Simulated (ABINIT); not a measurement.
# Band-structure run of Fe (part 2 of 4)

Continued. System: Fe (P-1, 2 atoms in the cell). Method: Kohn-Sham DFT of a periodic cell, PBEsol, JTH PAW PBE v2.0, spin-polarised (ABINIT 10.8.3); cutoff 707.5 eV, 8×8×4 k-mesh, fermi-dirac of 0.05 eV, collinear spins. The structure derives from a Materials Project entry.

Geometry of the input (Å; fractional positions):
```
2.4154  0.0000  0.0000
1.2013  2.3587  0.0000
0.0073  -0.0002  4.2731
Fe 0.1370  0.2295  0.2500
Fe 0.8630  0.7705  0.7500
```

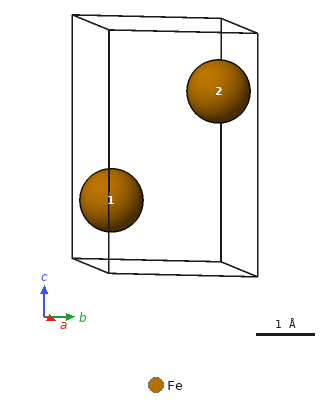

Fig. 1: The structure (ball-and-stick view of the cell of the calculation, seen slightly off an axis; atoms are numbered from 1 in the order of the input). An atom can appear more than once, as a periodic image.

## Log, continued
```
 getcut: wavevector=  0.0000  0.0000  0.0000  ngfft=  30  32  54
         ecut(hartree)=     48.000   => boxcut(ratio)=   2.05210
--------------------------------------------------------------------------------

================================================================================

 SPIN UP channel
 Non-SCF case, kpt    1 (  0.00000 -0.50000  0.00000), residuals and eigenvalues=
  7.20E-12  3.13E-12  3.59E-12  8.81E-12  4.32E-12  2.33E-12  4.21E-12  3.13E-12
  4.74E-12  6.38E-12  3.49E-12  5.31E-12  8.46E-12  2.56E-12  7.40E-12  1.73E-12
  6.96E-12  2.44E-12  2.90E-12  3.61E-12  5.16E-12  2.00E-12  2.61E-12  3.30E-12
  9.68E-12  3.92E-11  7.22E-10  1.22E-05
 -2.9253E+00 -2.9250E+00 -1.6868E+00 -1.6858E+00 -1.6827E+00 -1.6812E+00
 -1.6766E+00 -1.6748E+00  1.4151E-01  1.4911E-01  1.6694E-01  1.9249E-01
  1.9411E-01  2.1750E-01  2.3279E-01  2.8343E-01  2.8597E-01  2.9220E-01
  3.5958E-01  3.7174E-01  6.4083E-01  6.6126E-01  6.6897E-01  6.9312E-01
  9.2797E-01  1.1463E+00  1.1540E+00  1.2620E+00
 Non-SCF case, kpt    2 (  0.00000 -0.44444  0.00000), residuals and eigenvalues=
  6.70E-12  6.09E-12  2.55E-12  2.91E-12  3.60E-12  3.78E-12  5.45E-12  5.81E-12
  5.27E-12  3.34E-12  8.36E-12  5.17E-12  1.90E-12  4.71E-12  2.88E-12  3.73E-12
  6.24E-12  7.60E-12  6.14E-12  1.97E-12  3.04E-12  3.45E-12  7.17E-12  5.39E-12
  5.91E-12  2.78E-11  5.71E-10  2.99E-06
 -2.9254E+00 -2.9249E+00 -1.6866E+00 -1.6855E+00 -1.6832E+00 -1.6807E+00
 -1.6765E+00 -1.6747E+00  1.3623E-01  1.5037E-01  1.6819E-01  1.9247E-01
  1.9370E-01  2.1594E-01  2.3337E-01  2.8208E-01  2.8578E-01  2.9055E-01
  3.2503E-01  4.1520E-01  6.0143E-01  6.3138E-01  7.1110E-01  7.3317E-01
  9.3294E-01  1.1470E+00  1.1572E+00  1.2674E+00
 Non-SCF case, kpt    3 (  0.00000 -0.38889  0.00000), residuals and eigenvalues=
  7.26E-12  7.90E-12  2.99E-12  6.03E-12  4.26E-12  6.64E-12  6.19E-12  4.83E-12
  2.66E-12  1.45E-12  7.02E-12  5.04E-12  3.72E-12  2.52E-12  2.68E-12  3.39E-12
  2.60E-12  5.20E-12  3.54E-12  1.52E-12  2.20E-12  2.96E-12  8.32E-13  4.21E-12
  2.83E-12  1.62E-10  3.08E-09  4.98E-05
 -2.9256E+00 -2.9249E+00 -1.6861E+00 -1.6848E+00 -1.6842E+00 -1.6799E+00
 -1.6764E+00 -1.6747E+00  1.2090E-01  1.5320E-01  1.7200E-01  1.8976E-01
  1.9719E-01  2.1110E-01  2.3506E-01  2.7824E-01  2.8518E-01  2.8589E-01
  2.9503E-01  4.6874E-01  5.5335E-01  6.0279E-01  7.6740E-01  7.9347E-01
  9.4760E-01  1.1491E+00  1.1663E+00  1.2832E+00
 Non-SCF case, kpt    4 (  0.00000 -0.33333  0.00000), residuals and eigenvalues=
  4.70E-12  9.03E-12  7.20E-12  4.36E-12  1.88E-12  5.04E-12  5.34E-12  1.98E-12
  2.36E-12  5.94E-12  2.38E-12  9.01E-12  7.84E-12  2.36E-12  2.91E-12  4.15E-12
  5.73E-12  3.45E-12  7.16E-12  2.81E-12  6.40E-12  2.66E-12  1.91E-12  9.19E-13
  3.20E-12  1.92E-10  2.60E-08  5.00E-04
 -2.9258E+00 -2.9249E+00 -1.6852E+00 -1.6851E+00 -1.6837E+00 -1.6792E+00
 -1.6761E+00 -1.6746E+00  9.7744E-02  1.5678E-01  1.7853E-01  1.8771E-01
  2.0253E-01  2.0429E-01  2.3778E-01  2.7247E-01  2.7340E-01  2.7897E-01
  2.8414E-01  5.0728E-01  5.1311E-01  5.9881E-01  8.2731E-01  8.6062E-01
  9.7121E-01  1.1532E+00  1.1796E+00  1.3093E+00
 Non-SCF case, kpt    5 (  0.00000 -0.27778  0.00000), residuals and eigenvalues=
  5.05E-12  7.66E-12  8.50E-12  6.10E-12  7.68E-12  4.67E-12  8.33E-12  4.75E-12
  4.98E-12  8.10E-12  6.08E-12  2.23E-12  4.57E-12  4.85E-12  6.20E-12  5.41E-12
  5.47E-12  3.91E-12  4.78E-12  2.81E-12  4.72E-12  4.77E-12  2.10E-12  9.36E-12
  3.00E-12  3.52E-10  6.28E-09  3.66E-04
 -2.9261E+00 -2.9249E+00 -1.6861E+00 -1.6841E+00 -1.6824E+00 -1.6786E+00
 -1.6759E+00 -1.6744E+00  7.1549E-02  1.5910E-01  1.8426E-01  1.8787E-01
  2.0022E-01  2.0917E-01  2.4138E-01  2.5765E-01  2.6556E-01  2.7081E-01
  2.8263E-01  4.6370E-01  5.2430E-01  6.4134E-01  8.9047E-01  9.3152E-01
  1.0028E+00  1.1605E+00  1.1919E+00  1.3126E+00
 Non-SCF case, kpt    6 (  0.00000 -0.22222  0.00000), residuals and eigenvalues=
  3.35E-12  7.17E-12  4.23E-12  2.53E-12  5.13E-12  9.01E-12  7.70E-12  7.90E-12
  6.22E-12  3.03E-12  2.23E-12  9.79E-13  2.07E-12  5.64E-12  1.84E-12  3.31E-12
  4.60E-12  6.88E-12  4.92E-12  4.82E-12  1.02E-12  5.39E-12  4.05E-12  7.50E-12
  8.37E-12  4.13E-09  1.68E-07  3.75E-05
 -2.9264E+00 -2.9249E+00 -1.6869E+00 -1.6830E+00 -1.6810E+00 -1.6780E+00
 -1.6755E+00 -1.6743E+00  4.6506E-02  1.5541E-01  1.8265E-01  1.9989E-01
  2.0071E-01  2.1668E-01  2.4563E-01  2.4596E-01  2.5839E-01  2.6248E-01
  2.8059E-01  4.2274E-01  5.2052E-01  7.0925E-01  9.5662E-01  1.0022E+00
  1.0412E+00  1.1733E+00  1.1933E+00  1.3067E+00
 Non-SCF case, kpt    7 (  0.00000 -0.16667  0.00000), residuals and eigenvalues=
  4.90E-12  5.74E-12  5.52E-12  3.25E-12  2.80E-12  1.70E-12  8.39E-12  5.27E-12
  9.76E-12  1.21E-12  9.08E-12  3.75E-12  5.49E-12  1.50E-12  2.87E-12  4.77E-12
  2.38E-12  3.90E-12  4.57E-12  4.43E-12  9.35E-12  3.37E-12  6.72E-12  3.34E-12
  3.21E-12  8.40E-09  5.51E-09  1.14E-04
 -2.9267E+00 -2.9250E+00 -1.6876E+00 -1.6819E+00 -1.6797E+00 -1.6776E+00
 -1.6752E+00 -1.6742E+00  2.5225E-02  1.4602E-01  1.8618E-01  2.0249E-01
  2.1314E-01  2.2582E-01  2.3746E-01  2.5032E-01  2.5182E-01  2.5497E-01
  2.7800E-01  3.8455E-01  5.1637E-01  7.8461E-01  1.0245E+00  1.0657E+00
  1.0855E+00  1.1833E+00  1.1954E+00  1.2839E+00
 Non-SCF case, kpt    8 (  0.00000 -0.11111  0.00000), residuals and eigenvalues=
  6.59E-12  4.31E-12  3.98E-12  4.18E-12  2.83E-12  8.20E-12  7.75E-12  3.09E-12
  2.78E-12  7.42E-13  8.18E-12  1.35E-12  1.04E-12  7.44E-12  5.33E-12  5.68E-12
  9.91E-13  2.10E-12  1.54E-12  7.81E-12  1.17E-12  7.54E-12  1.81E-12  4.07E-12
  4.33E-11  1.47E-08  6.06E-07  1.56E-05
 -2.9269E+00 -2.9251E+00 -1.6882E+00 -1.6810E+00 -1.6786E+00 -1.6773E+00
 -1.6749E+00 -1.6742E+00  9.2078E-03  1.3660E-01  1.9136E-01  2.0352E-01
  2.2266E-01  2.3186E-01  2.4083E-01  2.4657E-01  2.4905E-01  2.5511E-01
  2.7493E-01  3.4926E-01  5.1375E-01  8.6129E-01  1.0876E+00  1.1139E+00
  1.1349E+00  1.1788E+00  1.2164E+00  1.2531E+00
 Non-SCF case, kpt    9 (  0.00000 -0.05556  0.00000), residuals and eigenvalues=
  3.21E-12  3.82E-12  2.88E-12  7.76E-12  9.01E-12  7.03E-12  4.66E-12  5.71E-12
  3.22E-12  2.34E-12  3.05E-12  9.07E-12  2.73E-12  2.69E-12  5.38E-12  8.19E-12
  4.67E-12  4.69E-12  7.06E-12  8.02E-12  9.93E-12  3.94E-12  3.20E-12  6.83E-12
  1.03E-10  1.65E-10  1.27E-08  3.80E-08
 -2.9270E+00 -2.9251E+00 -1.6885E+00 -1.6804E+00 -1.6780E+00 -1.6771E+00
 -1.6747E+00 -1.6742E+00 -6.9448E-04  1.3014E-01  1.9614E-01  2.0299E-01
  2.2728E-01  2.2888E-01  2.4319E-01  2.4528E-01  2.5949E-01  2.6223E-01
  2.7167E-01  3.1702E-01  5.1242E-01  9.3083E-01  1.1204E+00  1.1479E+00
  1.1825E+00  1.1887E+00  1.2090E+00  1.2278E+00
 Non-SCF case, kpt   10 (  0.00000  0.00000  0.00000), residuals and eigenvalues=
  4.41E-12  8.33E-12  2.05E-12  3.26E-12  5.81E-12  3.37E-12  4.71E-12  2.12E-12
  1.24E-12  9.26E-12  3.58E-12  1.90E-12  1.94E-12  3.27E-12  4.40E-12  7.18E-12
  1.02E-12  2.82E-12  2.36E-12  2.20E-12  1.19E-12  6.50E-12  9.17E-12  6.31E-12
  1.43E-09  2.71E-08  1.23E-04  6.39E-05
 -2.9270E+00 -2.9251E+00 -1.6886E+00 -1.6802E+00 -1.6777E+00 -1.6771E+00
 -1.6746E+00 -1.6742E+00 -4.0410E-03  1.2787E-01  1.9891E-01  2.0167E-01
  2.2800E-01  2.2872E-01  2.4202E-01  2.4399E-01  2.6182E-01  2.6973E-01
  2.8598E-01  2.8979E-01  5.1203E-01  9.6544E-01  1.1246E+00  1.1532E+00
  1.1695E+00  1.2016E+00  1.2434E+00  1.2496E+00
 Non-SCF case, kpt   11 (  0.00000  0.00000  0.10000), residuals and eigenvalues=
  6.22E-12  5.63E-12  3.49E-12  9.55E-12  9.43E-12  8.85E-12  3.17E-12  4.11E-12
  8.77E-12  3.36E-12  6.16E-12  7.39E-12  2.15E-12  2.05E-12  2.22E-12  3.44E-12
  4.18E-12  3.55E-12  3.04E-12  3.46E-12  2.59E-12  9.49E-12  5.36E-12  7.50E-12
  1.23E-11  3.66E-07  3.31E-05  1.99E-04
 -2.9270E+00 -2.9252E+00 -1.6883E+00 -1.6801E+00 -1.6778E+00 -1.6773E+00
 -1.6746E+00 -1.6743E+00 -7.3746E-04  1.2681E-01  1.9883E-01  2.0142E-01
  2.2677E-01  2.3034E-01  2.4081E-01  2.4291E-01  2.6336E-01  2.7066E-01
  2.7408E-01  2.8836E-01  5.3098E-01  9.6954E-01  1.0958E+00  1.1536E+00
  1.1622E+00  1.2026E+00  1.2309E+00  1.2519E+00
 Non-SCF case, kpt   12 (  0.00000  0.00000  0.20000), residuals and eigenvalues=
  8.04E-12  9.52E-12  3.37E-12  3.61E-12  6.11E-12  4.83E-12  5.78E-12  3.94E-12
  2.08E-12  4.15E-12  4.36E-12  7.10E-12  4.37E-12  5.51E-12  3.12E-12  5.38E-12
  2.54E-12  6.99E-12  4.36E-12  1.90E-12  2.82E-12  8.59E-12  7.25E-12  6.96E-12
  8.71E-12  4.03E-08  1.88E-07  6.08E-05
 -2.9268E+00 -2.9253E+00 -1.6875E+00 -1.6800E+00 -1.6781E+00 -1.6779E+00
 -1.6745E+00 -1.6743E+00  9.0323E-03  1.2255E-01  1.9895E-01  2.0076E-01
  2.2331E-01  2.3388E-01  2.3826E-01  2.4037E-01  2.4956E-01  2.6685E-01
  2.7274E-01  2.8423E-01  5.7843E-01  9.8126E-01  1.0306E+00  1.1406E+00
  1.1578E+00  1.2019E+00  1.2134E+00  1.2520E+00
 Non-SCF case, kpt   13 (  0.00000  0.00000  0.30000), residuals and eigenvalues=
  3.31E-12  5.66E-12  4.67E-12  7.40E-12  2.85E-12  3.10E-12  2.65E-12  3.80E-12
  6.21E-12  2.43E-12  1.78E-12  5.81E-12  2.65E-12  3.11E-12  8.81E-12  4.87E-12
  2.41E-12  3.06E-12  3.01E-12  3.71E-12  9.04E-12  9.64E-12  2.84E-12  5.22E-12
  7.60E-11  3.38E-08  3.22E-08  9.52E-05
 -2.9266E+00 -2.9255E+00 -1.6863E+00 -1.6802E+00 -1.6789E+00 -1.6782E+00
 -1.6745E+00 -1.6743E+00  2.4803E-02  1.1211E-01  1.9993E-01  1.9999E-01
  2.1823E-01  2.2202E-01  2.3588E-01  2.3757E-01  2.4427E-01  2.7063E-01
  2.7476E-01  2.7785E-01  6.4145E-01  9.5106E-01  1.0018E+00  1.1141E+00
  1.1622E+00  1.1992E+00  1.2022E+00  1.2638E+00
 Non-SCF case, kpt   14 (  0.00000  0.00000  0.40000), residuals and eigenvalues=
  4.90E-12  3.94E-12  8.28E-12  2.21E-12  3.92E-12  3.55E-12  2.23E-12  9.91E-12
  8.86E-12  2.38E-12  1.78E-12  3.08E-12  1.18E-12  6.31E-12  1.58E-12  3.08E-12
  7.02E-12  5.46E-12  8.85E-12  4.26E-12  2.79E-12  5.24E-12  9.89E-12  6.86E-12
  6.80E-10  1.67E-08  5.92E-07  4.34E-05
 -2.9264E+00 -2.9258E+00 -1.6847E+00 -1.6814E+00 -1.6790E+00 -1.6785E+00
 -1.6745E+00 -1.6744E+00  4.5626E-02  9.3501E-02  1.9968E-01  2.0206E-01
  2.0817E-01  2.1249E-01  2.3443E-01  2.3536E-01  2.5207E-01  2.6984E-01
  2.7371E-01  2.7584E-01  7.1318E-01  8.7041E-01  1.0261E+00  1.0846E+00
  1.1688E+00  1.1879E+00  1.2060E+00  1.2388E+00
 Non-SCF case, kpt   15 (  0.00000  0.00000  0.50000), residuals and eigenvalues=
  6.81E-12  2.98E-12  6.23E-12  4.51E-12  5.05E-12  5.90E-12  3.52E-12  2.55E-12
  4.09E-12  5.08E-12  3.40E-12  1.55E-12  5.76E-12  5.61E-12  1.38E-12  9.69E-12
  8.34E-12  7.24E-12  4.39E-12  1.02E-12  1.51E-12  3.07E-12  4.06E-12  3.32E-12
  3.05E-07  2.30E-08  5.20E-06  2.16E-05
 -2.9261E+00 -2.9261E+00 -1.6830E+00 -1.6830E+00 -1.6788E+00 -1.6788E+00
 -1.6744E+00 -1.6744E+00  6.9668E-02  6.9669E-02  2.0099E-01  2.0100E-01
  2.0731E-01  2.0732E-01  2.3425E-01  2.3425E-01  2.6099E-01  2.6099E-01
  2.7551E-01  2.7552E-01  7.9025E-01  7.9025E-01  1.0545E+00  1.0545E+00
  1.1774E+00  1.1774E+00  1.2179E+00  1.2180E+00

 SPIN DOWN channel
 Non-SCF case, kpt    1 (  0.00000 -0.50000  0.00000), residuals and eigenvalues=
  8.69E-12  3.88E-12  4.56E-12  4.59E-12  7.17E-12  3.84E-12  5.45E-12  6.56E-12
  1.07E-12  3.02E-12  1.18E-12  1.11E-12  1.65E-12  5.68E-12  2.84E-12  1.92E-12
  9.26E-12  3.66E-12  9.91E-13  6.84E-13  8.48E-12  6.34E-12  6.49E-12  6.76E-12
  1.99E-12  5.11E-10  1.88E-10  2.28E-05
 -2.8154E+00 -2.8151E+00 -1.5795E+00 -1.5784E+00 -1.5753E+00 -1.5736E+00
 -1.5702E+00 -1.5682E+00  1.9403E-01  1.9601E-01  2.3594E-01  2.4123E-01
  2.6266E-01  2.8427E-01  3.3585E-01  3.8932E-01  3.9950E-01  4.0028E-01
  4.3538E-01  4.4240E-01  6.8271E-01  6.9714E-01  7.1017E-01  7.2881E-01
  9.4838E-01  1.1558E+00  1.1746E+00  1.2869E+00
 Non-SCF case, kpt    2 (  0.00000 -0.44444  0.00000), residuals and eigenvalues=
  9.47E-12  3.44E-12  3.43E-12  3.82E-12  5.47E-12  5.91E-12  7.60E-12  6.70E-12
  7.48E-12  3.65E-12  9.13E-12  5.39E-12  1.98E-12  4.80E-12  2.06E-12  5.21E-12
  3.78E-12  5.20E-12  9.53E-13  3.09E-12  6.32E-12  4.62E-12  7.51E-12  7.02E-12
  7.42E-12  4.48E-11  3.23E-11  2.09E-06
 -2.8155E+00 -2.8151E+00 -1.5793E+00 -1.5781E+00 -1.5759E+00 -1.5731E+00
 -1.5702E+00 -1.5682E+00  1.7386E-01  2.0818E-01  2.3631E-01  2.4339E-01
  2.6477E-01  2.8294E-01  3.3655E-01  3.8769E-01  3.9745E-01  4.0005E-01
  4.0778E-01  4.7807E-01  6.4654E-01  6.6923E-01  7.4889E-01  7.6767E-01
  9.5374E-01  1.1590E+00  1.1750E+00  1.2925E+00
 Non-SCF case, kpt    3 (  0.00000 -0.38889  0.00000), residuals and eigenvalues=
  5.36E-12  3.15E-12  3.15E-12  9.70E-12  5.90E-12  5.28E-12  7.06E-12  6.83E-12
  1.16E-12  5.87E-12  1.20E-12  9.49E-13  1.33E-12  1.37E-12  7.06E-12  2.05E-12
  3.64E-12  8.45E-12  9.58E-12  9.20E-12  2.26E-12  1.58E-12  5.04E-12  1.35E-12
  2.11E-12  8.26E-10  1.40E-09  6.22E-05
 -2.8158E+00 -2.8150E+00 -1.5787E+00 -1.5773E+00 -1.5769E+00 -1.5722E+00
 -1.5700E+00 -1.5681E+00  1.4630E-01  2.1578E-01  2.3789E-01  2.4776E-01
  2.7052E-01  2.7888E-01  3.3861E-01  3.8305E-01  3.8384E-01  3.9168E-01
  3.9935E-01  5.2305E-01  6.0196E-01  6.4354E-01  8.0120E-01  8.2702E-01
  9.6945E-01  1.1684E+00  1.1765E+00  1.3092E+00
 Non-SCF case, kpt    4 (  0.00000 -0.33333  0.00000), residuals and eigenvalues=
  5.38E-12  7.01E-12  9.10E-12  6.44E-12  4.40E-12  7.85E-12  5.22E-12  2.88E-12
  2.81E-12  9.66E-12  5.07E-12  6.63E-12  8.33E-12  2.62E-12  5.73E-12  4.39E-12
  4.49E-12  3.05E-12  2.01E-12  2.45E-12  2.14E-12  1.85E-12  6.13E-12  8.59E-13
  4.00E-12  2.47E-10  3.13E-09  1.86E-04
 -2.8161E+00 -2.8150E+00 -1.5780E+00 -1.5777E+00 -1.5761E+00 -1.5714E+00
 -1.5697E+00 -1.5680E+00  1.1605E-01  2.2019E-01  2.4146E-01  2.5100E-01
  2.7398E-01  2.7875E-01  3.4191E-01  3.6491E-01  3.7611E-01  3.8322E-01
  3.9812E-01  5.5935E-01  5.6249E-01  6.4132E-01  8.5693E-01  8.9318E-01
  9.9451E-01  1.1797E+00  1.1819E+00  1.3358E+00
 Non-SCF case, kpt    5 (  0.00000 -0.27778  0.00000), residuals and eigenvalues=
  4.55E-12  7.51E-12  9.77E-12  7.26E-12  4.99E-12  5.66E-12  3.91E-12  3.08E-12
  5.65E-12  1.01E-12  4.80E-12  8.36E-13  3.39E-12  9.86E-12  1.67E-12  5.19E-12
  7.84E-13  9.90E-12  2.41E-12  5.10E-12  3.53E-12  1.11E-12  7.64E-12  4.01E-12
  9.47E-12  2.57E-09  1.41E-08  2.07E-04
 -2.8164E+00 -2.8150E+00 -1.5791E+00 -1.5765E+00 -1.5746E+00 -1.5707E+00
 -1.5694E+00 -1.5679E+00  8.6477E-02  2.1947E-01  2.4754E-01  2.5211E-01
  2.7291E-01  2.8828E-01  3.4627E-01  3.4976E-01  3.6784E-01  3.7338E-01
  3.9632E-01  5.1935E-01  5.7535E-01  6.8067E-01  9.1570E-01  9.6234E-01
  1.0276E+00  1.1862E+00  1.1945E+00  1.3327E+00
 Non-SCF case, kpt    6 (  0.00000 -0.22222  0.00000), residuals and eigenvalues=
  4.34E-12  9.65E-12  4.99E-12  3.96E-12  5.57E-12  3.76E-12  3.13E-12  8.36E-12
  6.25E-12  4.88E-12  5.44E-12  7.66E-13  2.82E-12  4.30E-12  5.74E-12  2.34E-12
  7.18E-12  1.10E-12  2.79E-12  6.78E-12  2.58E-12  2.49E-12  2.28E-12  4.41E-12
  6.11E-12  2.41E-07  3.50E-09  4.49E-05
 -2.8167E+00 -2.8151E+00 -1.5800E+00 -1.5752E+00 -1.5730E+00 -1.5701E+00
 -1.5691E+00 -1.5677E+00  5.9954E-02  2.1116E-01  2.5543E-01  2.5623E-01
  2.7568E-01  2.9807E-01  3.3780E-01  3.5146E-01  3.5929E-01  3.6349E-01
  3.9388E-01  4.8237E-01  5.7519E-01  7.4391E-01  9.7715E-01  1.0294E+00
```

Time and hardware: the PBEsol band structure behind this (2 atoms in its input) needed 67 s of wall time on 4 MPI ranks of Arm Neoverse V2. The command was `mpirun --bind-to none -np 4 abinit run.abi > log 2>&1`. The host was shared with other jobs.
